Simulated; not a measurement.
# Os: superlattices, part 3 of 4

The question, for Os: the formation energy and gap of short-period superlattices.

DFT PBE, scalar-relativistic, plane waves, PAW.

**12. The log goes on: superlattice of 4 and 2 planes along [0 0 1]**

The log, continued:

```text
SCF iter   2: F=—  HF=-67274.529123 eV  |F-HF|=—  |Δ(HF+E_count)|=   1.65e-5  Δρ=1.59e-4  dr2=1.72e-4  ethr=4.51e-7  ⟨swp⟩=1.0  Hψ=5700  notcnv=0
SCF iter   3: F=—  HF=-67274.529113 eV  |F-HF|=—  |Δ(HF+E_count)|=   9.77e-6  Δρ=2.06e-5  dr2=1.52e-6  ethr=1.83e-7  ⟨swp⟩=1.0  Hψ=5704  notcnv=0
SCF iter   4: F=—  HF=-67274.529138 eV  |F-HF|=—  |Δ(HF+E_count)|=   2.53e-5  Δρ=4.34e-6  dr2=1.02e-7  ethr=1.61e-9  ⟨swp⟩=2.2  Hψ=7494  notcnv=0
iter 5 did not close the SCF: its close was put off for the readings that it lacked (scf_convergence_deferred on its scf_iter line)
SCF iter   5: F=-67274.529138 eV  HF=-67274.529138 eV  |F-HF|=1.37e-9  |Δ(HF+E_count)|=   5.40e-9  Δρ=1.06e-6  dr2=1.88e-9  ethr=1.08e-10  ⟨swp⟩=1.0  Hψ=5702  notcnv=0
SCF iter   6: F=-67274.529138 eV  HF=-67274.529138 eV  |F-HF|=5.82e-11  |Δ(HF+E_count)|=  1.46e-10  Δρ=2.06e-7  dr2=1.10e-10  ethr=2.00e-12  ⟨swp⟩=4.8  Hψ=27144  notcnv=0
SCF 6 converged in 6 iterations: F = -67274.529138 eV  dr2 = 1.10e-10
relax step   6: F+E_penalty+E_count = -67274.52913806 eV  Δ(F+E_penalty+E_count) = -1.096e-4 eV  max|allowed force component| = 4.201e-4 eV/Å  Δτ_max = 0.0024 Å  P = -0.006 GPa  Ω = 86.965 Å³  energy of the carried Pulay correction = +2.017e-5 eV  (6 SCF iters, dr2 threshold 8.98e-8 eV, accepted)
Initial wavefunctions: pseudopotential atomic-orbital guess (no wavefunctions were taken with the density)
iter 1 solved again at ethr=4.61e-8 eV; its pass at ethr=3.10e-3 eV (dr2=4.33e-5 eV) is discarded
SCF iter   1: F=—  HF=-67274.529089 eV  |F-HF|=—  |Δ(HF+E_count)|=         —  Δρ=9.83e-5  dr2=1.82e-7  ethr=4.61e-8  ⟨swp⟩=3.4  Hψ=31905  notcnv=0
preconditioner: auto → Kerker (q_TF=auto, 2.764 Å⁻¹)  [metal: Δε(μ)=0.016 eV  Ē_g=5.932 eV  σ=0.100 eV  W_gap=0.09  n_scr=28 (ndim 8)  ℏωp=27.0 eV  f_vac=0.000  D(μ)=4.06/eV (n_scr^D=42)]
SCF iter   2: F=—  HF=-67274.529117 eV  |F-HF|=—  |Δ(HF+E_count)|=   2.76e-5  Δρ=5.00e-5  dr2=4.71e-8  ethr=1.93e-10  ⟨swp⟩=2.0  Hψ=8861  notcnv=0
SCF iter   3: F=—  HF=-67274.529120 eV  |F-HF|=—  |Δ(HF+E_count)|=   3.31e-6  Δρ=3.67e-7  dr2=1.21e-10  ethr=5.01e-11  ⟨swp⟩=1.0  Hψ=5700  notcnv=0
iter 4 did not close the SCF: its close was put off for the readings that it lacked (scf_convergence_deferred on its scf_iter line)
SCF iter   4: F=-67274.529120 eV  HF=-67274.529120 eV  |F-HF|=1.46e-11  |Δ(HF+E_count)|=  2.91e-11  Δρ=1.36e-7  dr2=1.96e-11  ethr=1.00e-12  ⟨swp⟩=1.0  Hψ=5700  notcnv=0
iter 5 did not close the SCF: its close was put off for the readings that it lacked (scf_convergence_deferred on its scf_iter line)
SCF iter   5: F=-67274.529120 eV  HF=-67274.529120 eV  |F-HF|=1.46e-11  |Δ(HF+E_count)|=  1.46e-11  Δρ=1.87e-8  dr2=8.89e-13  ethr=1.00e-12  ⟨swp⟩=1.0  Hψ=5700  notcnv=0
iter 6 did not close the SCF: its close was put off for the readings that it lacked (scf_convergence_deferred on its scf_iter line)
SCF iter   6: F=-67274.529120 eV  HF=-67274.529120 eV  |F-HF|=4.37e-11  |Δ(HF+E_count)|=  2.91e-11  Δρ=5.31e-9  dr2=2.45e-13  ethr=1.00e-12  ⟨swp⟩=1.0  Hψ=5700  notcnv=0
iter 7 did not close the SCF: its close was put off for the readings that it lacked (scf_convergence_deferred on its scf_iter line)
SCF iter   7: F=-67274.529120 eV  HF=-67274.529120 eV  |F-HF|=1.46e-11  |Δ(HF+E_count)|=  2.91e-11  Δρ=2.61e-9  dr2=6.69e-15  ethr=1.00e-12  ⟨swp⟩=1.0  Hψ=5700  notcnv=0
SCF iter   8: F=-67274.529120 eV  HF=-67274.529120 eV  |F-HF|=0.00e0  |Δ(HF+E_count)|=    0.00e0  Δρ=2.26e-10  dr2=3.21e-17  ethr=1.00e-12  ⟨swp⟩=2.0  Hψ=13839  notcnv=0
SCF 7 converged in 8 iterations: F = -67274.529120 eV  dr2 = 3.21e-17
relax step   7: F+E_penalty+E_count = -67274.52911996 eV  Δ(F+E_penalty+E_count) = +1.810e-5 eV  max|allowed force component| = 4.190e-4 eV/Å  Δτ_max = 0.0000 Å  P = -0.005 GPa  Ω = 86.965 Å³  stress off target by 9.01e-3 GPa  SCF on the basis re-selected at this cell (its energy is not comparable with the rows above)  (8 SCF iters)
basis re-selected at this cell: Δ(F+E_penalty+E_count) = +1.810e-5 eV, ΔP = +0.000 GPa vs the last step (what re-selecting the basis moved, of the pressure what is left beyond the Pulay correction that the steps carried, after the strain that the cell walked since its last selection, with what the two solves' SCF thresholds leave and, on support functions, any second-order correction that the steps lacked; it is no measure of the basis error at this ecutwfc). This SCF's stress stands 9.01e-3 GPa from its target on what of the cell is left free (relax.cell.stress_tol is 5.00e-2 GPa) and its largest allowed force component is 4.19e-4 eV/Å (relax.f_tol is 1.00e-2 eV/Å): within both
SCF converged after 8 iterations
Free energy (F): -67274.529120 eV
Harris-Foulkes:  -67274.529120 eV  (|F-HF|=0.00e0)
Internal energy: -67274.508844 eV  (E = F + TS)
E sigma→0 (E₀):  -67274.518982 eV
Entropy (-TS):   -0.020276 eV (-3.379 meV/atom)
Fermi energy:    24.745261 eV
--- Per-component energies (eV) ---
  E_band       = -454.408931
  E_kinetic    = 3327.167314
  E_local      = -4875.453047  (includes V_loc(G=0)·N_el)
  E_nonlocal   = 88.092050
  E_hartree    = 1936.933204
  E_xc         = -1874.615086
  E_vxc        = -1744.167614  (∫ρ·V_xc dr)
  E_paw        = -53364.455955  (= ΣΔE_a)
  E_vpaw       = -1123.913563  (= ΣTr[D̂ρ^β])
  E_aug_tail   = -0.000480  (compensation charges beyond the density's cutoff)
  E_ewald      = -12512.176845
  E_smearing   = -0.020276  (= −TS)
  E_closure    = 0.000000  (closes the sum)
  Σ components = -67274.529120   (vs F -67274.529120, Δ=0.00e0)
--- Forces (eV/Å), atoms counted from 1 ---
  atom   1  Os     0.00000000    -0.00000000    -0.00005119
  atom   2  Os    -0.00000000     0.00000000    -0.00041905
  atom   3  Os     0.00000000    -0.00000000     0.00041905
  atom   4  Os    -0.00000000     0.00000000     0.00005119
  atom   5  Re     0.00000000    -0.00000000    -0.00009477
  atom   6  Re    -0.00000000     0.00000000     0.00009477
  max |Σ_I F_I| component: 4.63e-17 eV/Å
--- Stress (GPa, compression-positive) ---
       -0.003626       0.000000       0.000000
        0.000000      -0.003626      -0.000000
        0.000000      -0.000000      -0.009011
  P = ⅓ Tr σ = -0.0054 GPa (-0.054 kbar)
--- Band table (eV; the first three rows and the last of 100) ---
  k-point 0: bands = ["-61.7961", "-61.7434", "-61.5925", "-61.5913", "-55.1530", "-55.0992", "-21.6393", "-21.2973", "-20.9606", "-20.8914", "-20.8914", "-20.8108", "-20.8108", "-20.7515", "-20.6776", "-20.6776", "-20.6723", "-20.6723", "-17.3649", "-16.7966", "-16.5906", "-16.5906", "-16.5137", "-16.5137", "14.2715", "15.4938", "15.7032", "17.2168", "17.3885", "17.8118", "21.6448", "21.6448", "21.6856", "21.6856", "21.6867", "21.7337", "22.0786", "22.0786", "22.3052", "22.3384", "22.3384", "22.6339", "22.7263", "22.9021", "22.9021", "23.3478", "23.3478", "23.7343", "23.7343", "25.0058", "25.0058", "25.0154", "25.3747", "25.3747", "26.3876", "26.3876", "26.9200"]
  k-point 1: bands = ["-61.7961", "-61.7434", "-61.5925", "-61.5913", "-55.1530", "-55.0992", "-21.6392", "-21.2979", "-20.9597", "-20.8914", "-20.8914", "-20.8108", "-20.8108", "-20.7520", "-20.6776", "-20.6776", "-20.6723", "-20.6723", "-17.3649", "-16.7966", "-16.5906", "-16.5906", "-16.5137", "-16.5137", "14.3393", "15.1004", "16.1726", "17.0981", "17.3598", "17.8118", "21.5650", "21.6494", "21.6494", "21.6973", "21.6973", "21.7435", "22.0422", "22.0422", "22.0978", "22.3466", "22.3466", "22.6714", "22.8902", "22.8902", "23.2453", "23.3789", "23.3789", "23.8045", "23.8045", "24.7136", "24.7136", "24.7416", "25.6739", "25.6739", "26.3222", "26.3222", "26.8954"]
  k-point 2: bands = ["-61.7961", "-61.7434", "-61.5925", "-61.5913", "-55.1530", "-55.0992", "-21.6390", "-21.2985", "-20.9586", "-20.8915", "-20.8915", "-20.8108", "-20.8108", "-20.7526", "-20.6776", "-20.6776", "-20.6724", "-20.6724", "-17.3648", "-16.7966", "-16.5907", "-16.5907", "-16.5137", "-16.5137", "14.4481", "14.8495", "16.6673", "16.7542", "17.3482", "17.8111", "21.4949", "21.6541", "21.6541", "21.6614", "21.7107", "21.7107", "22.0078", "22.0078", "22.1008", "22.3491", "22.3491", "22.6520", "22.8861", "22.8861", "23.3950", "23.3950", "23.9210", "23.9210", "24.0322", "24.0878", "24.4827", "24.4827", "25.9502", "25.9502", "26.1790", "26.1790", "26.8732"]
  k-point 99: bands = ["-61.7094", "-61.7094", "-61.5389", "-61.5389", "-55.0435", "-55.0435", "-21.4684", "-21.4684", "-21.4199", "-21.2758", "-21.2496", "-21.2496", "-21.1278", "-21.0956", "-20.9851", "-20.9851", "-20.8737", "-20.8737", "-17.2583", "-17.2583", "-17.2567", "-17.0881", "-16.8648", "-16.8648", "18.7630", "19.2156", "19.2722", "19.2722", "19.6211", "19.6211", "20.0514", "20.0514", "20.1764", "20.2958", "20.4851", "21.1074", "21.4790", "21.4790", "21.9443", "21.9443", "22.1469", "22.1469", "23.4368", "23.5729", "24.0657", "24.3809", "26.1676", "26.3184", "26.3184", "26.6622", "26.6622", "26.6897", "27.6119", "27.6119", "30.3491", "30.3491", "31.0034"]
--- Relaxed structure (6 steps of the walk, 4 accepted, 1 SCFs on fresh bases) ---
  F+E_penalty+E_count = -67274.52911996 eV   max|allowed force component| = 4.190e-4 eV/Å   (the final SCF, on the basis selected at the relaxed cell)
  cell:  # Å, volume = 86.9651 Å³
    - [2.7629684226804003, 2.8825418208690034e-11, 1.7543772223426607e-19]
    - [-1.3814842113651638, 2.392800843881034, -1.754377222342716e-19]
    - [8.318526360364708e-19, -4.802703433302157e-19, 13.154142176136958]
  atoms:
    - { symbol: Os, position: [0.3333333333333333, 0.6666666666666666, 0.0851443264751723] }
    - { symbol: Os, position: [0.6666666666666666, 0.3333333333333333, 0.25097985619827234] }
    - { symbol: Os, position: [0.3333333333333333, 0.6666666666666666, 0.41568681046839423] }
    - { symbol: Os, position: [0.6666666666666666, 0.3333333333333333, 0.5815223401914943] }
    - { symbol: Re, position: [0.3333333333333333, 0.6666666666666666, 0.7473251938669212] }
    - { symbol: Re, position: [0.6666666666666666, 0.3333333333333333, 0.9193414727997452] }
--- Löwdin populations: 6 sites ---
  site symbol       q [e]
     0     Os     15.8014
     1     Os     15.8197
     2     Os     15.8197
     3     Os     15.8014
     4     Re     14.8444
     5     Re     14.8444
  spilling = 0.011371 (of n_electrons = 94.000000)
```

Run time: 39 s. Hardware: 2 threads of AMD EPYC 9R45 (Zen 5), shared host; peak memory 0.69 GiB.

The steps of the relaxation:

| step | energy from step 1 (eV/cell) | largest force component (eV/Å) | pressure (GPa) | volume (Å³) |
| --- | --- | --- | --- | --- |
| 1 | 0.0000 | 0.6343 | -0.09 | 86.99 |
| 2x | 0.0384 | 0.7376 | 1.17 | 86.84 |
| 3 | -0.0291 | 0.0712 | -0.17 | 87.00 |
| 4x | -0.0292 | 0.0244 | 0.48 | 86.85 |
| 5 | -0.0294 | 0.0379 | -0.03 | 86.97 |
| 6 | -0.0295 | 0.0004 | -0.01 | 86.97 |
| 7 | -0.0295 | 0.0004 | -0.01 | 86.97 |

Step 1 is the start. Step 7 repeats the geometry before on a plane-wave basis chosen anew for that cell, so the energy can jump there without any move; the table keeps such jumps. 2 steps were tried and not accepted (marked x).

| input's cell | before | after | change |
| --- | --- | --- | --- |
| a (Å) | 2.767 | 2.763 | -0.1 % |
| b (Å) | 2.767 | 2.763 | -0.1 % |
| c (Å) | 13.120 | 13.154 | +0.3 % |
| volume (Å³/atom) | 14.50 | 14.49 | -0.0 % |

The largest move, 0.04 Å, apart from the change of the cell, is shared by several atoms, Re5 among them.

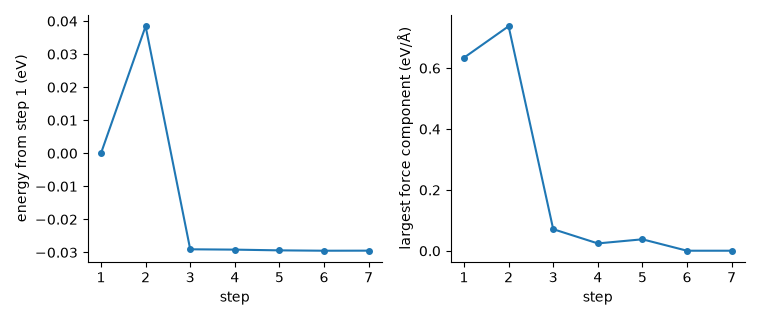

Energy and largest force along the relaxation.

Site by site:

| atom | Löwdin electrons |
| --- | --- |
| Os1 | 15.80 |
| Os2 | 15.82 |
| Os3 | 15.82 |
| Os4 | 15.80 |
| Re5 | 14.84 |
| Re6 | 14.84 |

The Löwdin counts miss 1.07 of the 94 electrons, which the atomic orbitals do not span, so they are no charges.

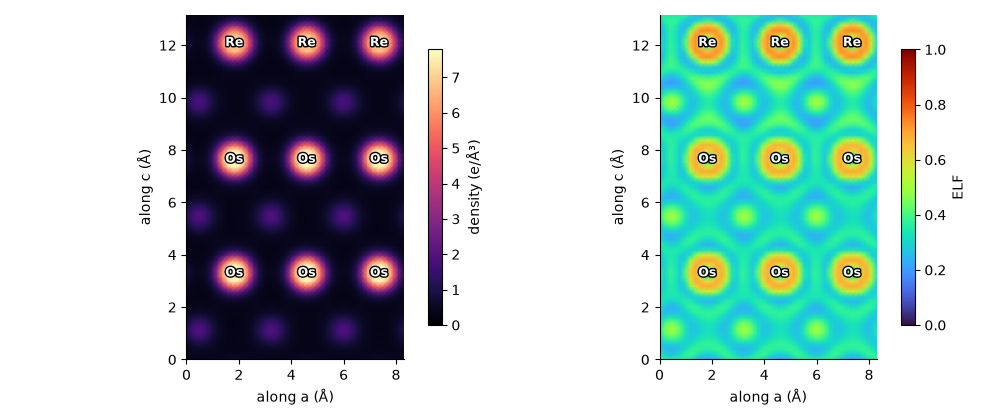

Density (left) and ELF (right) in a lattice plane of the grid's cell (edges 2.76 and 13.15 Å, at 0.333 of the third edge), which holds Os and Re. Only atoms in the plane are labelled. Both are smooth fields of the valence electrons: close to the nuclei they are not physical.

The highest ELF values outside the cores: 0.50 between the atoms, 1.6 Å from Re.

From the relaxation run:

| Property | Result |
| --- | --- |
| formation energy (meV/atom) | -30.6 |
| volume (Å³/atom) | 14.49 |
| gap on the mesh (eV) | 0 |

**13. Building the 4/4 superlattice along [001]**

m/n counts planes of the exchanged element. Cell and atoms relax; the formation energy counts from both relaxed end members (-11384.5457 eV an atom, and -10868.0763 eV an atom for Re).

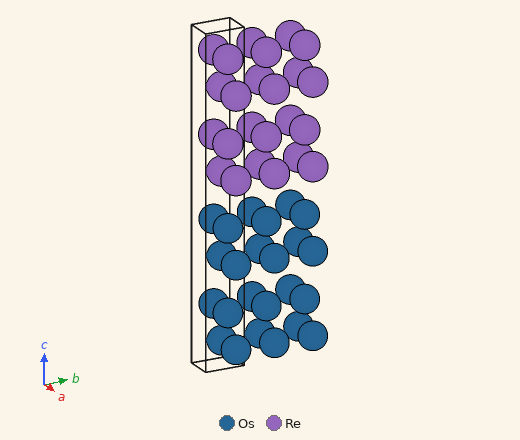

The starting cell, seen slightly off an axis (osmium blue, rhenium purple). 2×3×1 cells are drawn; atoms on the faces stand again on the opposite ones.

**14. Relaxation**

File input.yaml:

```yaml
crystal:
  lattice:
    - [2.774117053, 0.0, 0.0]
    - [-1.3870585265, 2.402455841, 0.0]
    - [0.0, 0.0, 17.5382774305]
  atoms:
    - { symbol: Os, position: [0.3333333333, 0.6666666667, 0.0625] }
    - { symbol: Os, position: [0.6666666667, 0.3333333333, 0.1875] }
    - { symbol: Os, position: [0.3333333333, 0.6666666667, 0.3125] }
    - { symbol: Os, position: [0.6666666667, 0.3333333333, 0.4375] }
    - { symbol: Re, position: [0.3333333333, 0.6666666667, 0.5625] }
    - { symbol: Re, position: [0.6666666667, 0.3333333333, 0.6875] }
    - { symbol: Re, position: [0.3333333333, 0.6666666667, 0.8125] }
    - { symbol: Re, position: [0.6666666667, 0.3333333333, 0.9375] }
basis:
  ecutwfc: 420
kpoints:
  mp_grid: { grid: [15, 15, 2] }
hamiltonian:
  xc: pbe
scf:
  occupations: { method: gaussian, width: 0.1 }
output:
  forces: true
  stress: true
  eigenvalues: true
  populations: true
relax:
  adjacent_minimum: "off"
  f_tol: 0.01
  max_steps: 45
  cell: { stress_tol: 0.05 }
```

The run is started by

```
dft run input.yaml --threads 2 --pin off --max-ram 5120MiB --backend cpu --events-out ev --progress --plain --runs-dir out
```

The log of the run (excerpt; [...] marks lines left out):

```text
Warning: RAYON_NUM_THREADS=2 ignored (pool sized by the plan → 2); use --threads N
[...]
[... 4 set-up lines as earlier in the session ...]
[...]
Crystal: 8 atoms, lattice volume = 116.887 Å³
[...]
relax step   5: F+E_penalty+E_count = -89010.67589524 eV  Δ(F+E_penalty+E_count) = +3.643e-5 eV  max|allowed force component| = 8.451e-3 eV/Å  Δτ_max = 0.0029 Å  P = -0.467 GPa  Ω = 117.007 Å³  energy of the carried Pulay correction = -9.543e-5 eV  (6 SCF iters, dr2 threshold 8.00e-7 eV, accepted)
[...]
SCF iter   5: F=-89010.676256 eV  HF=-89010.676256 eV  |F-HF|=1.42e-7  |Δ(HF+E_count)|=   1.20e-7  Δρ=5.48e-6  dr2=1.61e-7  ethr=3.08e-9  ⟨swp⟩=1.3  Hψ=4134  notcnv=0
```

(Part 3 of 4 ends here.)
